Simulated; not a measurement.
## Geometry relaxation of CHSi8 (part 1 of 4)

CHSi8 (slab, 10 atoms in the cell), computed with DFT PBE, scalar-relativistic, plane waves, PAW, PAW set soft_1, spin-polarised.

The structure derives from a Materials Project entry. The input holds or restrains some coordinates. Forces given for the steps count only the free coordinates. Figures and captions count atoms from 1; the log counts them from 0 in places.

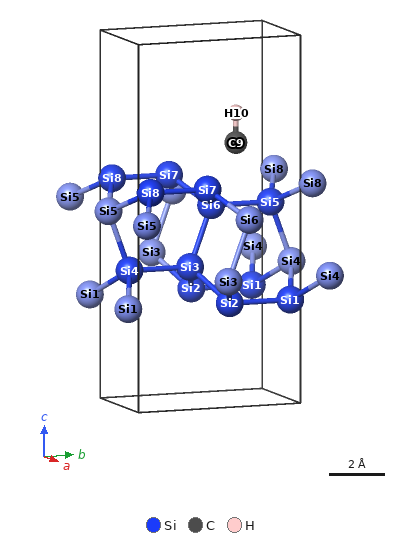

The input geometry (ball-and-stick view of the cell of the calculation, with the vacuum cut short, seen slightly off an axis; neighbours outside the cell are drawn fainter; atoms are numbered from 1 in the order of the input). An atom can appear more than once, as a periodic image.

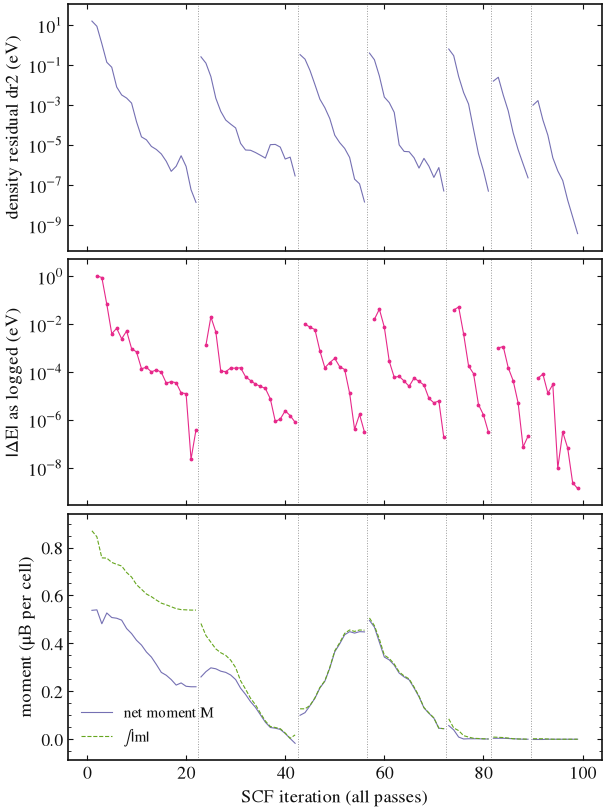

Convergence of the self-consistent field: density residual dr2, size of the energy change and magnetic moment against the SCF iteration. The dotted lines part the SCF passes of the relaxation: geometry steps, rejected trials and re-solves on a re-selected basis. The 7 passes take 8 to 22 iterations each, 99 in all. The net moment goes from 0.5 to 0.0 μB per cell, and ∫|m| falls to zero.

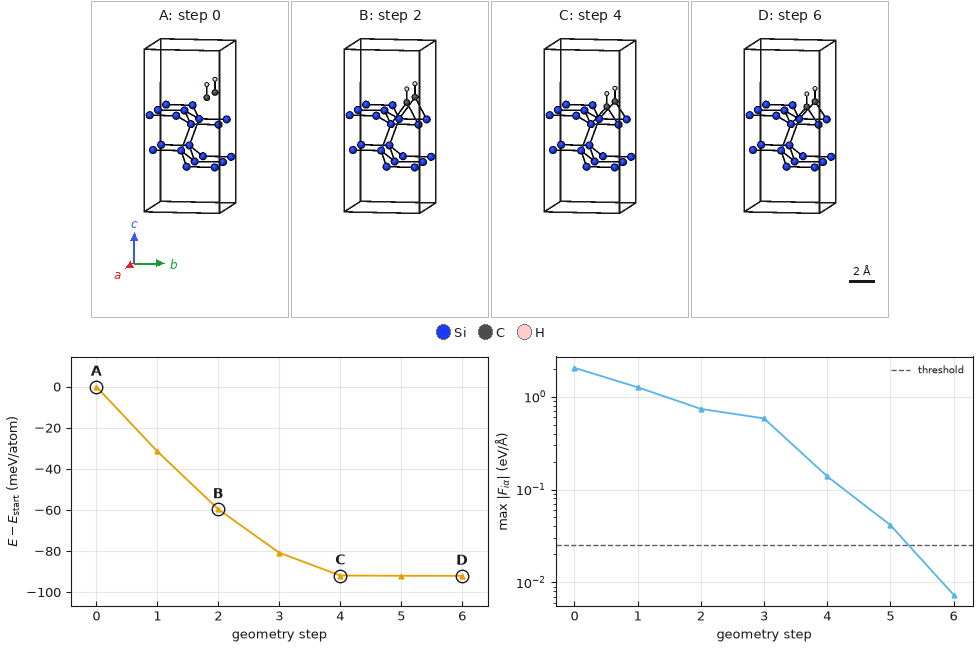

Frames of the restrained relaxation (ball-and-stick view of the 2 × 1 repeat of the cell, with the vacuum cut short, seen slightly off an axis) above the curves, on which the letters mark them (the first geometry is step 0 here and step 1 in the log).

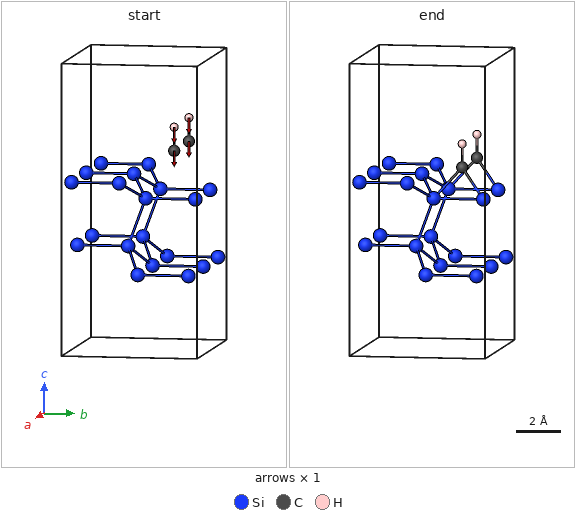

Before (left) and after (right) the restrained relaxation, at one scale (ball-and-stick view of the 2 × 1 repeat of the cell, with the vacuum cut short, seen slightly off an axis). The red arrows give the displacements, at true length. Over 6 geometry steps the energy falls by 92.0 meV per atom. Largest force component: 2 eV/Å at the start, 0.0074 eV/Å at the end. The atom that moves furthest is H10 (0.78 Å). Largest moves by element: H 0.78 Å, C 0.77 Å. Si stays in place. The lattice vectors keep their values. Distances before and after: Si5–C9 2.514 → 1.893 Å, Si6–C9 2.568 → 1.964 Å, C9–H10 1.100 → 1.091 Å. New bonds form: Si5–C9 (2.51 → 1.89 Å), Si6–C9 (2.57 → 1.96 Å). (Atoms are counted from 1 in the order of the input.)

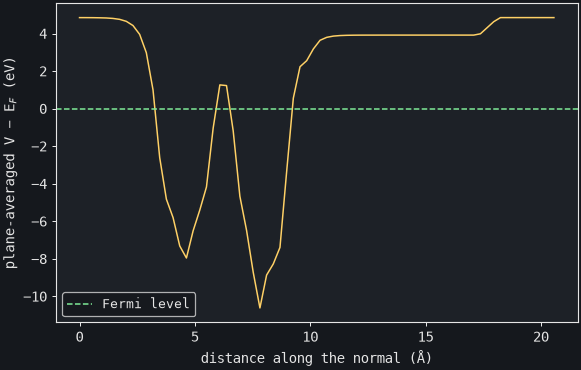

Plane average of the electrostatic potential energy of an electron across the cell, from the Fermi level. The vacuum level lies 3.92 eV above the Fermi level on the upper side and 4.85 eV on the lower.

These pictures come from the run below.

## The input
```yaml
crystal:
  lattice:
    - [3.8510822046, 0.0, 0.0]
    - [0.0, 6.3646810974, 0.0]
    - [0.0, 0.0, 20.8525435355]
  atoms:
    - { symbol: Si, position: [0.0, 0.9370679271, 0.1918231219] }
    - { symbol: Si, position: [0.0, 0.5629320729, 0.1918231219] }
    - { symbol: Si, position: [0.5, 0.4370679271, 0.2451361229] }
    - { symbol: Si, position: [0.5, 0.0629320729, 0.2451361229] }
    - { symbol: Si, position: [0.5, 0.93330447, 0.3524323327] }
    - { symbol: Si, position: [0.5, 0.56669553, 0.3524323327] }
    - { symbol: Si, position: [0.0, 0.4259907568, 0.3957571661] }
    - { symbol: Si, position: [0.0, 0.0740092432, 0.3957571661] }
    - { symbol: C, position: [0.3333333333, 0.7593240901, 0.4561814495], spin: 1.0 }
    - { symbol: H, position: [0.3333333333, 0.7593240901, 0.508932808] }
basis:
  ecutwfc: 420
kpoints:
  mp_grid: { grid: [7, 4, 1] }
hamiltonian:
  xc: pbe
  pseudopotentials: { kind: paw, paw: { folder: soft_1 } }
scf:
  occupations: { method: gaussian, width: 0.05 }
output:
  forces: true
  eigenvalues: true
  populations: true
magnetization:
  spin_polarized: true
relax:
  adjacent_minimum: "off"
  f_tol: 0.025
  max_steps: 16
  constraints: [{ sites: [0, 1, 2, 3, 4, 5, 6, 7] }, { sites: [8, 9], fix: xy }]
efield:
  axis: 3
  dipole_correction: true
  ramp_width: 0.04
```

Launched with:
```bash
dft run input.yaml --threads 2 --pin off --max-ram 6144MiB --backend cpu --events-out ev --progress --plain --runs-dir out
```

## What the program printed
```
Engine: dft, aarch64-unknown-linux-gnu
Pseudopotentials: kind: paw
Pseudopotential: Si, paw, valence charge 4, recommended cutoff 420 eV (normal), [file]
Pseudopotential: C, paw, valence charge 4, recommended cutoff 420 eV (normal), [file]
Pseudopotential: H, paw, valence charge 1, recommended cutoff 420 eV (normal), [file]
Functional definition: PBE
  parameter kappa = 0.804
  parameter beta = 0.06672455060314922
  exchange = pbe_x(kappa = kappa, mu = beta*pi^2/3)
  correlation = pbe_c(beta = beta)
Crystal: 10 atoms, lattice volume = 511.115 Å³
Basis set: ecut = 420 eV, 10001 PW (Γ), exchange–correlation on 54×90×288 points (8 copies of the dense FFT grid, shifted against one another)
Bands: 29, of which v1, the nominal top of the filled ones, is band 19 counted from 1 (18 counted from 0)
Symmetry: 1 space group operations
k-points: 15 of 28 (time reversal used)
Non-local potential: Si, projectors of the file, l = 0: 2, l = 1: 2, l = 2: 1
Non-local potential: C, projectors of the file, l = 0: 2, l = 1: 2, l = 2: 1
Non-local potential: H, projectors of the file, l = 0: 2, l = 1: 1
PAW form: soft (Blöchl's): semilocal exchange-correlation on the pseudo side does not see the compensation charge
PAW one-centre angular grid: Si, 110 points (default); XC on 64 Gauss nodes
PAW one-centre angular grid: C, 110 points (default); XC on 64 Gauss nodes
PAW one-centre angular grid: H, 110 points (default); XC on 64 Gauss nodes
Initial density: superposition of atomic densities (neutral atoms: chi_scale 0, normalization atom)
Starting moments: Σ|m| = 1 μB on 1 of 10 sites
Initial wavefunctions: pseudopotential atomic-orbital guess
Functional: x = pbe(κ = 0.804, μ = 0.2195149727645171), c = pbe(β = 0.06672455060314922)
```

Time and hardware: the PBE relaxation behind this (10 atoms in its input) needed 10 min (wall time) on 2 threads of Arm Neoverse N1, with a peak memory of 0.84 GiB. The host was shared, so the time is rough. The program was a development build.
